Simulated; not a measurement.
**TlBr (Fm-3m): converging a phonon calculation**

Wanted: convergence of the phonons of TlBr (Fm-3m) against cost.

Program: an electronic-structure code. Level of theory: DFT LDA, scalar-relativistic, plane waves, PAW; PAW set soft_1. Results are calculated unless marked as measured.

## (1) Starting point

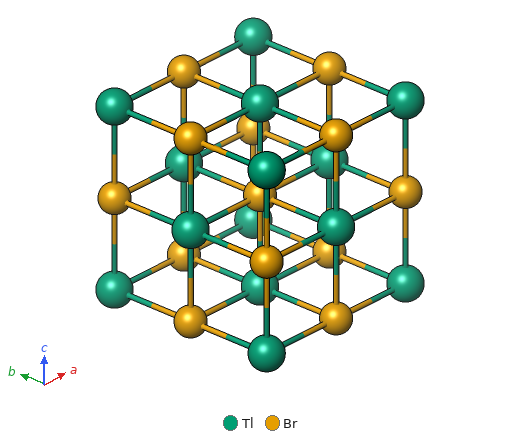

Start, viewed from a free direction; thallium teal, bromine orange. This picture shows the conventional cell, with its axes. Some periodic images of atoms are drawn too.

## (2) Tight relaxation

Phonons need a cell at rest on their own settings, so the relaxation is repeated with tight tolerances on forces and stress, using the mesh and the filling of the phonon run that follows.

The input, input.yaml:

```yaml
crystal:
  lattice:
    - [0.0, 3.2119414174, 3.2119414174]
    - [3.2119414174, 0.0, 3.2119414174]
    - [3.2119414174, 3.2119414174, 0.0]
  atoms:
    - { symbol: Tl, position: [0.0, 0.0, 0.0] }
    - { symbol: Br, position: [0.5, 0.5, 0.5] }
kpoints:
  mp_grid: { grid: [8, 8, 8] }
hamiltonian:
  xc: lda
  pseudopotentials: { kind: paw, paw: { folder: soft_1 }, xc_functional: pbe }
scf:
  occupations: { method: fixed }
output:
  forces: true
  stress: true
  eigenvalues: true
relax:
  adjacent_minimum: "off"
  f_tol: 0.001
  max_steps: 60
  cell: { stress_tol: 0.01 }
```

Command:

```sh
$ dft run input.yaml --threads 4 --pin off --max-ram 10240MiB --backend cpu --events-out ev --progress --plain --runs-dir out
```

Numbers of over 12 decimals in the logs are rounded to 6 here.

What it wrote:

```text
Engine: dft, x86_64-unknown-linux-gnu
Pseudopotentials: kind: paw
Pseudopotential: Tl, paw, valence charge 13, recommended cutoff 420 eV (normal), soft_1/Tl.paw
Pseudopotential: Br, paw, valence charge 7, recommended cutoff 420 eV (normal), soft_1/Br.paw
Functional definition: SPW92
  exchange = slater_x
  correlation = pw_c
Crystal: 2 atoms, lattice volume = 66.272 Å³
[...]
--- Relaxed structure (2 steps of the walk, 2 accepted, 1 SCFs on fresh bases) ---
  F+E_penalty+E_count = -13843.50941589 eV   max|allowed force component| = 5.506e-30 eV/Å   (the final SCF, on the basis selected at the relaxed cell)
  cell:  # Å, volume = 66.2006 Å³
    - [0, 3.210781, 3.210781]
    - [3.210781, 0, 3.210781]
    - [3.210781, 3.210781, 0]
  atoms:
    - { symbol: Tl, position: [0, 0, 0] }
    - { symbol: Br, position: [0.5, 0.5, 0.5] }
[key lines of the parts left out:]
SCF converged after 5 iterations
Free energy (F): -13843.509416 eV
Fermi energy:    4.984525 eV
P = ⅓ Tr σ = -0.0080 GPa (-0.080 kbar)
```

The job ended after 0.66 s (4 threads of AMD EPYC 9R45, shared host; peak memory 0.4 GiB; 2 s of CPU time).

Little changed from the start: no atom moved by 0.005 Å and no cell edge by 0.1 %.

This step gave:

```yaml
pressure: -0.008021 GPa
gap_on_the_k_mesh: 1.497 eV
volume_per_atom: 33.10 Å³
direct_gap_on_mesh: 1.497 eV
```

The forces vanish by symmetry and the pressure is -0.008 GPa, within the tolerances set. The cell now holds 33.10 Å³/atom.

## (3) The dispersion

Stability and thermal properties need the whole zone. Linear response on a 4×4×4 q mesh gives force constants as far as a supercell of that size would, and the tensors from the zone-centre run are typed in so that the long-range dipole term is interpolated apart.

The input, input.yaml:

```yaml
crystal:
  lattice:
    - [0.0, 3.2107813411, 3.2107813411]
    - [3.2107813411, 0.0, 3.2107813411]
    - [3.2107813411, 3.2107813411, 0.0]
  atoms:
    - { symbol: Tl, position: [0.0, 0.0, 0.0] }
    - { symbol: Br, position: [0.5, 0.5, 0.5] }
kpoints:
  mp_grid: { grid: [8, 8, 8] }
hamiltonian:
  xc: lda
  pseudopotentials: { kind: paw, paw: { folder: soft_1 }, xc_functional: pbe }
scf:
  occupations: { method: fixed }
output:
  eigenvalues: true
phonons:
  method: dfpt
  qmesh: [4, 4, 4]
  temperatures: { t_max: 1000, t_step: 50 }
  qpath:
    path:
      - [[0.0, 0.0, 0.0], [0.5, 0.0, 0.5], [0.625, 0.25, 0.625]]
      - [[0.375, 0.375, 0.75], [0.0, 0.0, 0.0], [0.5, 0.5, 0.5], [0.5, 0.25, 0.75], [0.5, 0.0, 0.5]]
    npoints: 10
  non_analytic_term:
    high_frequency_dielectric_tensor: [[6.0029, 0.0, 0.0], [0.0, 6.0029, 0.0], [0.0, 0.0, 6.0029]]
    born_effective_charges:
      - { species: Tl, tensor: [[1.9898, 0.0, 0.0], [0.0, 1.9898, 0.0], [0.0, 0.0, 1.9898]] }
      - { species: Br, tensor: [[-1.9898, 0.0, 0.0], [0.0, -1.9898, 0.0], [0.0, 0.0, -1.9898]] }
    source: "zone-centre run at this cell"
```

What it wrote:

```text
[...]
Crystal: 2 atoms, lattice volume = 66.201 Å³
Basis set: ecut = 420 eV, 1291 PW (Γ), exchange–correlation on 64×64×64 points (8 copies of the dense FFT grid, shifted against one another)
Bands: 14, of which v1, the nominal top of the filled ones, is band 10 counted from 1 (9 counted from 0)
Symmetry: 48 space group operations
k-points: 29 of 512
[...]
SCF iter   1: F=—  HF=-13843.962531 eV  |F-HF|=—  |Δ(HF+E_count)|=         —  Δρ=2.90e-2  dr2=1.18e0  ethr=3.10e-3  ⟨swp⟩=4.1  Hψ=1813  notcnv=0  defer=22
[...]
SCF iter   9: F=-13843.509417 eV  HF=-13843.509417 eV  |F-HF|=7.28e-12  |Δ(HF+E_count)|=  2.36e-11  Δρ=5.26e-8  dr2=1.86e-12  ethr=1.00e-12  ⟨swp⟩=6.3  Hψ=2181  notcnv=0
SCF 1 converged in 9 iterations: F = -13843.509417 eV  dr2 = 1.86e-12
[...]
NSCF: frozen V_eff on 29 k-points
[...]
DFPT response loops at q = (0, 0, 0) (fractional): preconditioner auto → none (the input reference at scf.mixing.eps_inf says where Resta's filter doesn't serve); β = 0.50; Broyden in place of MSR1
[...]
SCF converged after 9 iterations
Free energy (F): -13843.509417 eV
[...]
Internal energy: -13843.509417 eV  (E = F + TS)
E sigma→0 (E₀):  -13843.509417 eV
Fermi energy:    4.984526 eV
[...]
--- Band table (eV; the first three rows and the last of 29) ---
  k-point 0: bands = [... 6 lower, 0.3558, 2.7832, 2.7832, 2.7832, 11.1786, 11.1786, 11.1786, 12.6976]
  k-point 1: bands = [... 6 lower, 0.0696, 2.8149, 2.8149, 3.1327, 9.9392, 10.5794, 10.5794, 12.5233]
  k-point 2: bands = [... 6 lower, -0.4516, 2.8961, 2.8961, 3.8444, 8.3237, 9.6349, 9.6349, 12.5173]
  k-point 28: bands = [... 6 lower, -0.0435, 1.5718, 1.5718, 3.8781, 8.4858, 9.8193, 9.8193, 13.7535]
--- Phonons (Γ-DFPT): 2 representative perturbations + reference (Σ response iterations 5) ---
  ASR residual: 1.643e-4 → 0.000e0 eV/Å²; symmetrization residual: 1.362e-5 eV/Å²
  ASR residual per site (eV/Å²): 1.64e-4 3.70e-5
  Γ frequencies (cm⁻¹): 0.00 0.00 0.00 67.57 67.57 67.57
--- Phonons (arbitrary-q DFPT): 8 irreducible q on the 4×4×4 mesh ---
  q = [0.0000, 0.0000, 0.0000] (star 1, of the zone-centre solve; hermiticity 2.82e-5, symmetrization 6.25e-12): -0.00 -0.00 0.00 67.57 67.57 67.57
  q = [0.0000, 0.0000, 0.2500] (star 8, 2 solved perturbations on 288 of 512 k-point pairs; hermiticity 9.64e-6, symmetrization 1.90e-12): 29.65 29.65 43.67 78.65 78.65 112.84
[...]
q = [0.0000, 0.2500, 0.2500] (star 6, 4 solved perturbations in 528 linear systems a pass and spin channel, the states on 164 of 512 k-point pairs; hermiticity 1.75e-5, symmetrization 4.91e-13): 12.29 12.29 55.73 69.43 69.43 96.19
[...]
sum rule: each row above includes the acoustic sum rule's correction from the zone centre's row sums; it moved no ω² by more than (0.47 cm⁻¹)²
  mesh force constants: q→R imaginary residual 4.06e-18; ASR residual 1.643e-4 → 0.000e0 eV/Å²; symmetrization residual 1.776e-15 eV/Å²
  interpolated dispersion: 63 rows × 6 modes
  density of states and harmonic sums: on the 20×20×20 q-mesh, interpolated from the force constants of a 4×4×4 supercell (with the dipole–dipole term of supplied tensors)
  largest difference from the sums on the solved wave vectors: F 7.17e-3 eV, S 1.12e-5 and C_V 4.01e-6 eV/K
  zero-point energy: 0.022117 eV/cell   skipped modes (ω ≤ 0): 3   left out of the sums: 6.25e-5 of the cell's modes: C_V's classical limit lies that fraction below 3 k_B per atom; for a crystal, a wire or a layer, F and S can be off by more, and a phonons.interpolated_qmesh denser along its periods is the remedy for the sampling
```

Wall time 30 s (4 threads); peak memory 1.2 GiB.

Reading the cycles: dr2 is the Hartree energy of the density residual (eV), the measure of convergence; HF is the Harris–Foulkes estimate of the energy, which meets the free energy F at convergence.

This step gave:

```
sum-rule residual before enforcement                    : 1.64e-4 eV/Å²
lowest frequency on the path                            : 0 cm⁻¹
point group                                             : m-3m
highest frequency on the path or at a solved wavevector : 114.5 cm⁻¹
mean frequency                                          : 59.5 cm⁻¹
Debye temperature (second moment)                       : 121 K
logarithmic mean frequency                              : 52.5 cm⁻¹
highest optical mode at the zone centre (no LO-TO term) : 67.57 cm⁻¹
lowest optical zone-centre mode                         : 67.57 cm⁻¹
lowest mode on the q mesh (acoustic modes at Γ apart)   : 12.29 cm⁻¹
zero-point energy per atom                              : 11.06 meV
heat capacity at 300 K                                  : 24.74 J/(mol atoms K)
vibrational entropy at 300 K                            : 59.47 J/(mol atoms K)
```

Frequencies (cm⁻¹) solved at each irreducible wavevector; negative means imaginary. Frequencies by wavevector, by row:

```csv
q in reciprocal lattice units,star,mode 1,mode 2,mode 3,mode 4,mode 5,mode 6
0 0 0,1,0,0,0,67.6,67.6,67.6
0 0 0.25,8,29.6,29.6,43.7,78.7,78.7,112.8
0 0 -0.5,4,39.2,39.2,68.1,86.8,86.8,105
0 0.25 0.25,6,12.3,12.3,55.7,69.4,69.4,96.2
0 0.25 -0.5,24,32.8,37.5,46.4,77.5,79.2,92.4
0 0.25 -0.25,12,18.6,38.7,61,70.1,85.1,100.2
0 -0.5 -0.5,3,14.1,14.1,20.4,64.3,67.1,67.1
0.25 -0.5 -0.25,6,20.3,20.3,49.6,67.2,67.2,91.4
```

Interpolated from a 4×4×4 q mesh, with the LO-TO term (at Γ the limit along the path; where Γ stands inside the path, tables give the limit on arrival). The phonon branches at the labelled points (cm⁻¹):

```csv
point,branch 1,branch 2,branch 3,branch 4,branch 5,branch 6
Γ,0,0,0,68,68,114
X,14,14,20,64,67,67
U,26,33,44,67,75,88
jump to K,26,33,44,67,75,88
Γ,0,0,0,68,68,114
L,39,39,68,87,87,105
W,20,20,50,67,67,91
X,14,14,20,64,67,67
```

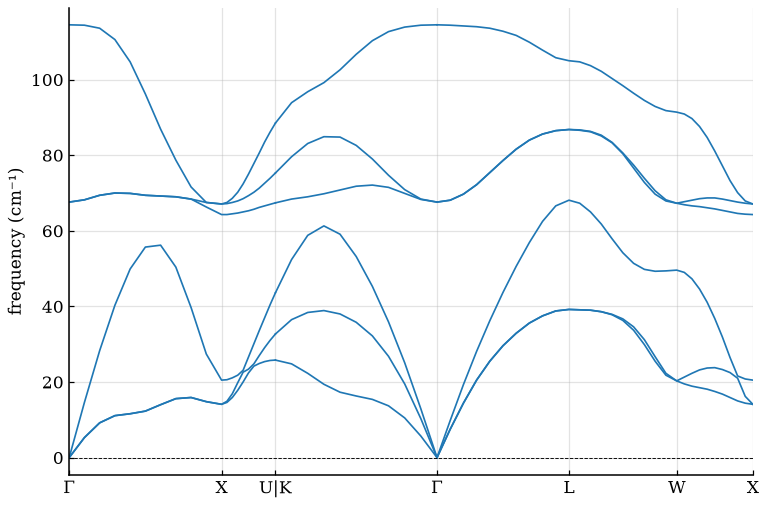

Phonon branches along the path.

Symmetry leaves 8 wavevectors to solve. The lowest mode among them, the acoustic zeros apart, lies at q = (0, 0.25, 0.25) and is real, 12.3 cm⁻¹.

## (4) Another q mesh, q mesh 2×2×2

The q mesh is changed to 2×2×2, to see how far the force constants must reach.

input.yaml: that of step 3 with these lines changed.

```diff
@@ -19,3 +19,3 @@
   method: dfpt
-  qmesh: [4, 4, 4]
+  qmesh: [2, 2, 2]
   temperatures: { t_max: 1000, t_step: 50 }
```

What it wrote:

```text
[...]
Crystal: 2 atoms, lattice volume = 66.201 Å³
Basis set: ecut = 420 eV, 1291 PW (Γ), exchange–correlation on 64×64×64 points (8 copies of the dense FFT grid, shifted against one another)
Bands: 14, of which v1, the nominal top of the filled ones, is band 10 counted from 1 (9 counted from 0)
Symmetry: 48 space group operations
k-points: 29 of 512
[...]
SCF iter   1: F=—  HF=-13843.962531 eV  |F-HF|=—  |Δ(HF+E_count)|=         —  Δρ=2.90e-2  dr2=1.18e0  ethr=3.10e-3  ⟨swp⟩=4.1  Hψ=1813  notcnv=0  defer=22
[...]
SCF iter   9: F=-13843.509417 eV  HF=-13843.509417 eV  |F-HF|=7.28e-12  |Δ(HF+E_count)|=  2.36e-11  Δρ=5.26e-8  dr2=1.86e-12  ethr=1.00e-12  ⟨swp⟩=6.3  Hψ=2181  notcnv=0
SCF 1 converged in 9 iterations: F = -13843.509417 eV  dr2 = 1.86e-12
[...]
SCF converged after 9 iterations
Free energy (F): -13843.509417 eV
[...]
Internal energy: -13843.509417 eV  (E = F + TS)
E sigma→0 (E₀):  -13843.509417 eV
Fermi energy:    4.984526 eV
[...]
--- Band table (eV; the first three rows and the last of 29) ---
  k-point 0: bands = [... 6 lower, 0.3558, 2.7832, 2.7832, 2.7832, 11.1786, 11.1786, 11.1786, 12.6976]
  k-point 1: bands = [... 6 lower, 0.0696, 2.8149, 2.8149, 3.1327, 9.9392, 10.5794, 10.5794, 12.5233]
  k-point 2: bands = [... 6 lower, -0.4516, 2.8961, 2.8961, 3.8444, 8.3237, 9.6349, 9.6349, 12.5173]
  k-point 28: bands = [... 6 lower, -0.0435, 1.5718, 1.5718, 3.8781, 8.4858, 9.8193, 9.8193, 13.7535]
[...]
ASR residual: 1.643e-4 → 0.000e0 eV/Å²; symmetrization residual: 1.362e-5 eV/Å²
  ASR residual per site (eV/Å²): 1.64e-4 3.70e-5
  Γ frequencies (cm⁻¹): 0.00 0.00 0.00 67.57 67.57 67.57
--- Phonons (arbitrary-q DFPT): 3 irreducible q on the 2×2×2 mesh ---
[...]
interpolated dispersion: 63 rows × 6 modes
[...]
```

The job ended after 5.5 s (4 threads; peak memory 0.68 GiB).

Numbers from this step:

```yaml
mean_frequency: 59.9 cm⁻¹
debye_temperature_second_moment: 120 K
logarithmic_mean_frequency: 54.6 cm⁻¹
lowest_mode_on_the_q_mesh_acoustic_modes_at_gamma_apart: 14.12 cm⁻¹
zero_point_energy_per_atom: 11.13 meV
vibrational_entropy_at_300_k: 58.46 J/(mol atoms K)
```

Frequencies (cm⁻¹) solved at each irreducible wavevector; negative means imaginary. Frequencies by wavevector, by row:

```csv
q in reciprocal lattice units,star,mode 1,mode 2,mode 3,mode 4,mode 5,mode 6
0 0 0,1,0,0,0,67.6,67.6,67.6
0 0 -0.5,4,39.2,39.2,68.1,86.8,86.8,105
0 -0.5 -0.5,3,14.1,14.1,20.4,64.3,67.1,67.1
```

Interpolated from a 2×2×2 q mesh, with the LO-TO term (at Γ the limit along the path; where Γ stands inside the path, tables give the limit on arrival). The phonon branches at the labelled points (cm⁻¹):

```csv
point,branch 1,branch 2,branch 3,branch 4,branch 5,branch 6
Γ,0,0,0,68,68,114
X,14,14,20,64,67,67
U,28,32,45,71,73,76
jump to K,28,32,45,71,73,76
Γ,0,0,0,68,68,114
L,39,39,68,87,87,105
W,30,30,45,71,74,74
X,14,14,20,64,67,67
```

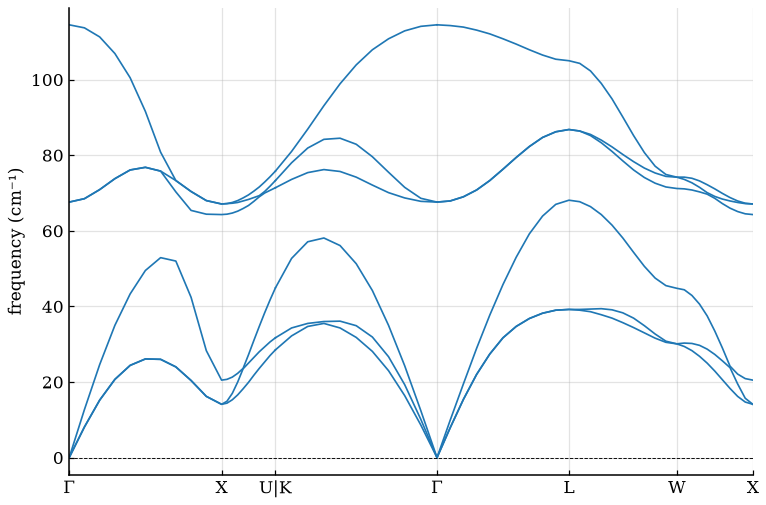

Phonon branches along the path.

The mean frequency is 59.9 cm⁻¹, +0.4 cm⁻¹ against the base run.

On this path the spectrum ends at 114 cm⁻¹ (at Γ). No branch goes imaginary on this path.

## (5) Another q mesh, k-mesh 9×9×9, q mesh 3×3×3

The q mesh is changed to 3×3×3, to see how far the force constants must reach; the k mesh is 9×9×9, against 8×8×8 in the base run, so that the q mesh divides it.

input.yaml: that of step 4 with these lines changed.

```diff
@@ -9,3 +9,3 @@
 kpoints:
-  mp_grid: { grid: [8, 8, 8] }
+  mp_grid: { grid: [9, 9, 9] }
 hamiltonian:
@@ -19,3 +19,3 @@
   method: dfpt
-  qmesh: [2, 2, 2]
+  qmesh: [3, 3, 3]
   temperatures: { t_max: 1000, t_step: 50 }
```

What it wrote:

```text
[...]
Crystal: 2 atoms, lattice volume = 66.201 Å³
Basis set: ecut = 420 eV, 1291 PW (Γ), exchange–correlation on 64×64×64 points (8 copies of the dense FFT grid, shifted against one another)
Bands: 14, of which v1, the nominal top of the filled ones, is band 10 counted from 1 (9 counted from 0)
Symmetry: 48 space group operations
k-points: 35 of 729
[...]
interpolated dispersion: 63 rows × 6 modes
[...]
zero-point energy: 0.021915 eV/cell   skipped modes (ω ≤ 0): 26, of them read as no rigid motion or as one in doubt: 23 (6.842e-2 modes/cell left out, lowest -23.71 cm⁻¹)   left out of the sums: 1.15e-2 of the cell's modes: C_V's classical limit lies that fraction below 3 k_B per atom; for a crystal, a wire or a layer, F and S can be off by more, and a phonons.interpolated_qmesh denser along its periods is the remedy for the sampling
[key lines of the parts left out:]
SCF converged after 9 iterations
Free energy (F): -13843.509474 eV
Fermi energy:    4.883494 eV
```

Elapsed: 18 s, on 4 threads; peak memory 1.1 GiB.

## (6) Another q mesh, k-mesh 12×12×12, q mesh 6×6×6

The q mesh is changed to 6×6×6, to see how far the force constants must reach; the k mesh is 12×12×12, against 8×8×8 in the base run, so that the q mesh divides it.

input.yaml: that of step 5 with these lines changed.

```diff
@@ -9,3 +9,3 @@
 kpoints:
-  mp_grid: { grid: [9, 9, 9] }
+  mp_grid: { grid: [12, 12, 12] }
 hamiltonian:
@@ -19,3 +19,3 @@
   method: dfpt
-  qmesh: [3, 3, 3]
+  qmesh: [6, 6, 6]
   temperatures: { t_max: 1000, t_step: 50 }
```

What it wrote:

```text
[...]
Crystal: 2 atoms, lattice volume = 66.201 Å³
Basis set: ecut = 420 eV, 1291 PW (Γ), exchange–correlation on 64×64×64 points (8 copies of the dense FFT grid, shifted against one another)
Bands: 14, of which v1, the nominal top of the filled ones, is band 10 counted from 1 (9 counted from 0)
Symmetry: 48 space group operations
k-points: 72 of 1728
[...]
k-point 71: bands = [... 6 lower, -0.0436, 1.5718, 1.5718, 3.8781, 8.4858, 9.8193, 9.8193, 13.7535]
[...]
ASR residual: 1.456e-4 → 0.000e0 eV/Å²; symmetrization residual: 7.199e-6 eV/Å²
  ASR residual per site (eV/Å²): 1.46e-4 5.01e-5
  Γ frequencies (cm⁻¹): 0.00 0.00 0.00 67.61 67.61 67.61
--- Phonons (arbitrary-q DFPT): 16 irreducible q on the 6×6×6 mesh ---
[...]
interpolated dispersion: 63 rows × 6 modes
[...]
[key lines of the parts left out:]
SCF converged after 9 iterations
Free energy (F): -13843.509449 eV
Fermi energy:    4.984488 eV
```

Elapsed: 4.6 min, on 4 threads; peak memory 3.1 GiB; 18 min of CPU time.

Frequencies (cm⁻¹) solved at each irreducible wavevector; negative means imaginary. Frequencies by wavevector, by row:

```csv
q in reciprocal lattice units,star,mode 1,mode 2,mode 3,mode 4,mode 5,mode 6
0 0 0,1,0,0,0,67.6,67.6,67.6
0 0 0.1667,8,22,22,30,73.5,73.5,114.3
0 0 0.3333,8,35,35,55.6,83,83,110
0 0 -0.5,4,39.2,39.2,68.1,86.8,86.8,105
0 0.1667 0.1667,6,9.4,9.4,44.9,69.4,69.4,106.3
0 0.1667 0.3333,24,25,28.3,51.7,74.3,80.5,101.6
0 0.1667 -0.5,24,36.5,38.9,56.9,82.3,84.4,99.5
0 0.1667 -0.3333,24,29.8,38.8,59.4,78,85.6,101.7
0 0.1667 -0.1667,12,13.8,33.8,50,70.6,81.8,108.3
0 0.3333 0.3333,6,13.8,13.8,53.8,68.6,68.6,84
0 0.3333 -0.5,24,26.8,32,36.1,72.2,72.4,82.2
0 0.3333 -0.3333,12,21.2,36.9,53.5,67.8,80.8,93.5
0 -0.5 -0.5,3,14.2,14.2,20.6,64.3,67.1,67.1
0.1667 0.3333 -0.5,24,17.6,37.6,53.2,69.4,82.1,94.1
0.1667 0.3333 -0.3333,24,31.7,32.8,50,74.6,75.6,93.7
0.1667 -0.5 -0.3333,12,18.1,21.2,44,66,67.8,87.9
```

The mean frequency is 59.4 cm⁻¹, -0.1 cm⁻¹ against the base run, whose k mesh differs too.

(Continued in part 2 of 3.)

[Logs are printed without paths, hosts, clocks, repeated set-up lines and the standing remarks that a program may print on its own settings, such as how far it seeks lower states.]

[Hosts, paths, dates, database ids (printed as entryN), source tags and the programs' standing remarks are cut or masked in the printed files.]
